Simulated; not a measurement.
**Single-point calculation of ZrS₂**

System: ZrS₂ (slab, 6 atoms in the cell).
Method: DFT, PBE, dispersion d3bj, plane waves, PAW, no spin polarisation.

The structure derives from an entry of the Crystallography Open Database.

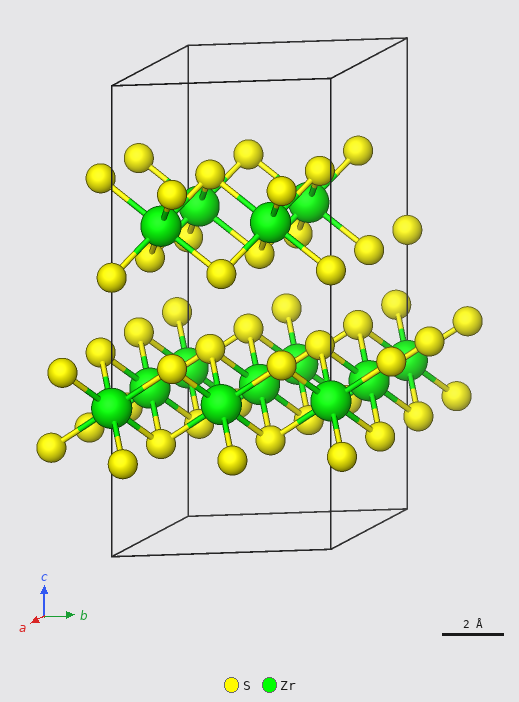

*The structure (ball-and-stick view of the 2 × 2 repeat of the cell, with the vacuum cut short, seen slightly off an axis; bonded neighbours outside the cell are drawn too). An atom can appear more than once, as a periodic image.*

Near neighbours in the periodic cell (some may lie outside the picture): S has 3 Zr at 2.56 Å; Zr has 6 S at 2.56 Å.

Summary

| quantity | value |
| --- | --- |
| outcome | converged |
| electrons treated | 48 |
| free energy | −11987.0101 eV |
| Fermi energy | −5.863 eV |
| gap on the k-point mesh | 1.05 eV |
| largest force (length of the vector) | 0.004 eV/Å |
| hardware | 2 threads of Intel Xeon @ 2.50GHz (Skylake/Cascade Lake), 32 GiB of memory available, shared host |
| wall time | 21 s (CPU time 42 s) |
| peak memory | 0.85 GiB |

Settings chosen away from the usual ones: scf.n_extra_bands set to 16.

Input
```yaml
crystal:
  lattice:
    - [3.6481572915, 0.0, 0.0]
    - [-1.8240786457, 3.1593968914, 0.0]
    - [0.0, 0.0, 44.2705330929]
  atoms:
    - { symbol: S, position: [0.6666666667, 0.3333333333, 0.4013267197] }
    - { symbol: Zr, position: [0.0, 0.0, 0.4342653217] }
    - { symbol: S, position: [0.3333333333, 0.6666666667, 0.4671216355] }
    - { symbol: S, position: [0.0, 0.0, 0.5328699118] }
    - { symbol: Zr, position: [0.6666666667, 0.3333333333, 0.5657341339] }
    - { symbol: S, position: [0.3333333333, 0.6666666667, 0.5986822774] }
  periodic: [true, true, false]
basis:
  ecutwfc: 420
kpoints:
  mp_grid: { grid: [12, 12, 1] }
hamiltonian:
  xc: pbe
  dispersion: d3bj
scf:
  occupations: { method: gaussian, width: 0.02 }
  n_extra_bands: 16
output:
  forces: true
  eigenvalues: true
  stress: true
```

Launch command:
```bash
dft run input.yaml --threads 2 --pin off --max-ram 5120MiB --backend cpu --events-out ev --progress --plain --runs-dir out
```

What the program printed
```
scf.n_extra_bands = 16 over 24 filled bands (N_el = 48.0): the run solves 40 bands
Engine: dft, x86_64-unknown-linux-gnu
Pseudopotentials: kind: paw
Pseudopotential: S, paw, valence charge 6, recommended cutoff 420 eV (normal), S.paw
Pseudopotential: Zr, paw, valence charge 12, recommended cutoff 420 eV (normal), Zr.paw
Functional definition: PBE
  parameter kappa = 0.804
  parameter beta = 0.06672455060314922
  exchange = pbe_x(kappa = kappa, mu = beta*pi^2/3)
  correlation = pbe_c(beta = beta)
Crystal: 6 atoms, lattice volume = 510.261 Å³
Basis set: ecut = 420 eV, 9819 PW (Γ), exchange–correlation on 50×50×600 points (8 copies of the dense FFT grid, shifted against one another)
Bands: 40, of which v1, the nominal top of the filled ones, is band 24 counted from 1 (23 counted from 0)
Symmetry: 6 space group operations
Space group: P3m1 (ITA 156), of the structure as read, at distance tolerance 8.0e-5 Å
k-points: 19 of 144 (time reversal used)
Non-local potential: S, projectors of the file, l = 0: 2, l = 1: 2, l = 2: 2
Non-local potential: Zr, projectors of the file, l = 0: 3, l = 1: 2, l = 2: 2, l = 3: 2
PAW form: soft (Blöchl's): semilocal exchange-correlation on the pseudo side does not see the compensation charge
PAW one-centre angular grid: S, 110 points (default); XC on 64 Gauss nodes
PAW one-centre angular grid: Zr, 590 points (default); XC on 64 Gauss nodes
Initial density: superposition of atomic densities (neutral atoms: chi_scale 0, normalization atom), corrected by the library's trained network
Initial wavefunctions: pseudopotential atomic-orbital guess
Functional: x = pbe(κ = 0.804, μ = 0.2195149727645171), c = pbe(β = 0.06672455060314922)
SCF iter   1: F=—  HF=-11987.011693 eV  |F-HF|=—  |Δ(HF+E_count)|=         —  Δρ=8.33e-4  dr2=1.78e-2  ethr=1.77e-3  ⟨swp⟩=11.4  Hψ=5281  notcnv=0  defer=77
preconditioner: auto → Resta (q_TF=auto, 1.840 Å⁻¹)  ε∞=1.9  [insulator: Δε(μ)=1.047 eV  Ē_g=9.766 eV  σ=0.020 eV  W_gap=1.00  n_scr=24 (ndim 8)  ℏωp=9.3 eV  f_vac=0.720  D(μ)=0.00/eV (n_scr^D=0)  ε∞_Penn≈1.9  vacuum switching on, ρ_ref=6.9e-3 e/Å³]
SCF iter   2: F=—  HF=-11987.013057 eV  |F-HF|=—  |Δ(HF+E_count)|=   1.36e-3  Δρ=9.48e-4  dr2=3.62e-2  ethr=3.72e-5  ⟨swp⟩=4.5  Hψ=1735  notcnv=0  defer=190
SCF iter   3: F=—  HF=-11987.009320 eV  |F-HF|=—  |Δ(HF+E_count)|=   3.74e-3  Δρ=2.82e-4  dr2=6.71e-4  ethr=3.72e-5  ⟨swp⟩=2.3  Hψ=871  notcnv=0  defer=190
SCF iter   4: F=—  HF=-11987.009984 eV  |F-HF|=—  |Δ(HF+E_count)|=   6.63e-4  Δρ=9.11e-5  dr2=6.32e-5  ethr=1.40e-6  ⟨swp⟩=3.4  Hψ=1285  notcnv=0  defer=190
SCF iter   5: F=—  HF=-11987.010057 eV  |F-HF|=—  |Δ(HF+E_count)|=   7.32e-5  Δρ=4.30e-5  dr2=3.69e-5  ethr=1.32e-7  ⟨swp⟩=3.3  Hψ=1171  notcnv=0  defer=190
SCF iter   6: F=—  HF=-11987.010057 eV  |F-HF|=—  |Δ(HF+E_count)|=   1.42e-7  Δρ=1.96e-5  dr2=1.45e-5  ethr=7.68e-8  ⟨swp⟩=2.6  Hψ=925  notcnv=0  defer=190
SCF iter   7: F=—  HF=-11987.010056 eV  |F-HF|=—  |Δ(HF+E_count)|=   1.14e-6  Δρ=9.43e-6  dr2=1.38e-6  ethr=3.01e-8  ⟨swp⟩=2.7  Hψ=808  notcnv=0  defer=190
SCF iter   8: F=—  HF=-11987.010056 eV  |F-HF|=—  |Δ(HF+E_count)|=   1.25e-8  Δρ=4.50e-6  dr2=1.56e-7  ethr=2.87e-9  ⟨swp⟩=3.1  Hψ=1025  notcnv=0  defer=190
iter 9 met the thresholds in force, and the SCF goes on: an eigenvalue changes by 10.06 meV, over its tolerance of 10.00 meV (output.eigenvalues, Limitations)
SCF iter   9: F=-11987.010056 eV  HF=-11987.010056 eV  |F-HF|=5.03e-8  |Δ(HF+E_count)|=   2.94e-7  Δρ=1.06e-6  dr2=7.08e-9  ethr=2.08e-10  ⟨swp⟩=24.9  Hψ=6415  notcnv=0
SCF iter  10: F=-11987.010056 eV  HF=-11987.010056 eV  |F-HF|=6.64e-9  |Δ(HF+E_count)|=   4.61e-8  Δρ=4.09e-7  dr2=1.22e-9  ethr=1.48e-11  ⟨swp⟩=8.6  Hψ=2813  notcnv=0
SCF 1 converged in 10 iterations: F = -11987.010056 eV  dr2 = 1.22e-9
  greatest PAW one-centre occupation: 0.995 electrons in one spin orbital (limit 2), on the Zr atom at site 4 (counted from 0), in its partial waves of l = 0
```

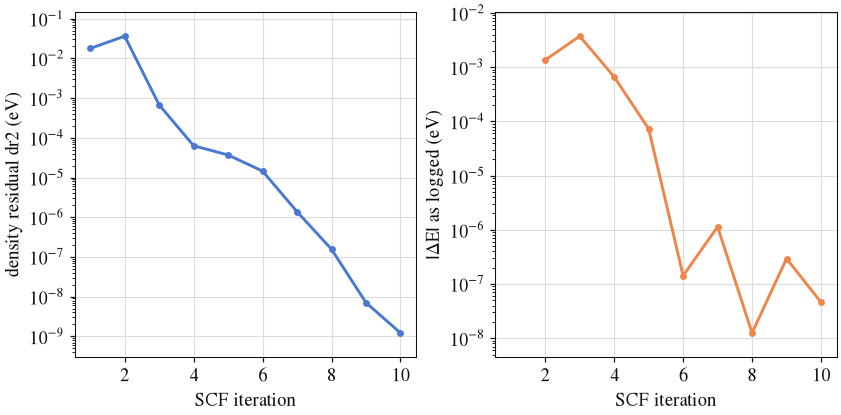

*Convergence of the self-consistent field: density residual dr2 and size of the energy change against the SCF iteration.*

The residual comes down, with one marked jump up, by a factor of about 2, at step 2.

```
SCF converged after 10 iterations
an eigenvalue changed by more than its tolerance at an iteration that met the thresholds in force, so the SCF went on 1 time: the last check found none over its tolerance
Free energy (F): -11987.010056 eV
Harris-Foulkes:  -11987.010056 eV  (|F-HF|=6.64e-9)
Internal energy: -11987.010056 eV  (E = F + TS)
E sigma→0 (E₀):  -11987.010056 eV
Fermi energy:    -5.863444 eV
--- Per-component energies (eV) ---
  E_band       = -971.310838
  E_kinetic    = 1093.994355
  E_local      = -137343.158283  (includes V_loc(G=0)·N_el)
  E_nonlocal   = 269.237055
  E_hartree    = 67960.603694
  E_xc         = -713.930821
  E_vxc        = -734.162159  (∫ρ·V_xc dr)
  E_paw        = -8307.690011  (= ΣΔE_a)
  E_vpaw       = -178.428810  (= ΣTr[D̂ρ^β])
  E_aug_tail   = 0.000054  (compensation charges beyond the density's cutoff)
  E_ewald      = 65055.716230
  E_disp       = -1.782329  (pairwise vdW)
  E_smearing   = -0.000000  (= −TS)
  E_closure    = -0.000000  (closes the sum)
  Σ components = -11987.010056   (vs F -11987.010056, Δ=0.00e0)
--- Forces (eV/Å), atoms counted from 1 ---
  atom   1  S     -0.00000000    -0.00000000     0.00084647
  atom   2  Zr     0.00000000     0.00000000     0.00376229
  atom   3  S      0.00000000     0.00000000    -0.00049647
  atom   4  S      0.00000000     0.00000000     0.00007387
  atom   5  Zr     0.00000000     0.00000000    -0.00297260
  atom   6  S     -0.00000000    -0.00000000    -0.00122221
  max |Σ_I F_I| component: 8.65e-6 eV/Å
--- 2D stress c σ (N/m, compression-positive) ---
       -0.223423      -0.000000       0.000000
       -0.000000      -0.223423       0.000000
        0.000000       0.000000       0.000000
  P = ½ c Tr σ = -0.2234 N/m
--- Band table (eV; the first three rows and the last of 19) ---
  k-point 0: bands = ["-55.2779", "-55.2358", "-33.3480", "-33.3064", "-33.1892", "-33.1892", "-33.1475", "-33.1475", "-18.9757", "-18.8069", "-17.8306", "-17.6067", "-10.5447", "-9.9219", "-9.0724", "-9.0724", "-9.0245", "-9.0245", "-7.6997", "-6.7457", "-6.4809", "-6.4809", "-6.3880", "-6.3880", "-4.7547", "-4.7547", "-4.7138", "-4.7138", "-3.8689", "-3.7280", "-1.2766 (-1.2766°)", "-1.2766 (-1.2766°)", "-1.1202 (-1.1202°)", "-1.1202 (-1.1202°)", "-0.7489 (-0.7490°)", "-0.6201 (-0.6204°)", "-0.3048 (-0.3051°)", "-0.1057 (-0.1059°)", "0.1843", "0.3611"]
  k-point 1: bands = ["-55.2765", "-55.2345", "-33.3439", "-33.3023", "-33.2083", "-33.1933", "-33.1666", "-33.1516", "-18.9032", "-18.7352", "-17.8356", "-17.6217", "-10.4578", "-9.8517", "-9.2422", "-9.1495", "-9.0311", "-8.9801", "-7.4597", "-6.9848", "-6.8537", "-6.6898", "-6.6311", "-6.5874", "-4.6892", "-4.6420", "-4.5082", "-4.4608", "-3.7829", "-3.6025", "-1.6062 (-1.6062°)", "-1.4649 (-1.4649°)", "-1.3350 (-1.3350°)", "-1.1534 (-1.1534°)", "-0.5383 (-0.5385°)", "-0.4399 (-0.4403°)", "0.2056", "0.2993", "0.4232", "0.5055"]
  k-point 2: bands = ["-55.2728", "-55.2307", "-33.3328", "-33.2912", "-33.2597", "-33.2180", "-33.2044", "-33.1627", "-18.7012", "-18.5366", "-17.8472", "-17.6611", "-10.2338", "-9.7086", "-9.5271", "-9.2767", "-8.9319", "-8.8712", "-7.8961", "-7.8073", "-7.0695", "-7.0622", "-6.9493", "-6.5779", "-4.7567", "-4.7072", "-4.0224", "-3.9724", "-3.5430", "-3.3263", "-1.9361", "-1.7698", "-1.4081 (-1.4081°)", "-1.1997 (-1.1997°)", "-0.0695 (-0.0703°)", "-0.0048 (-0.0058°)", "0.7639", "0.8191", "1.0165", "1.1400"]
  k-point 18: bands = ["-55.2549", "-55.2128", "-33.3793", "-33.3788", "-33.3376", "-33.3371", "-33.2784", "-33.2368", "-17.7396", "-17.7162", "-17.6928", "-17.6484", "-9.8067", "-9.7924", "-9.6769", "-9.6690", "-9.5965", "-9.4673", "-8.4854", "-8.3230", "-8.2787", "-8.1737", "-7.9887", "-7.7878", "-4.0025", "-3.9636", "-3.3471", "-3.2654", "-3.2163", "-3.1555", "-1.1930", "-1.1332", "-1.0450", "-0.8398", "2.0498", "2.2055", "2.5079", "2.5098", "2.5280", "3.0420"]
  ° read free of the cell's end (the report's vacuum.weakly_bound_levels)
```
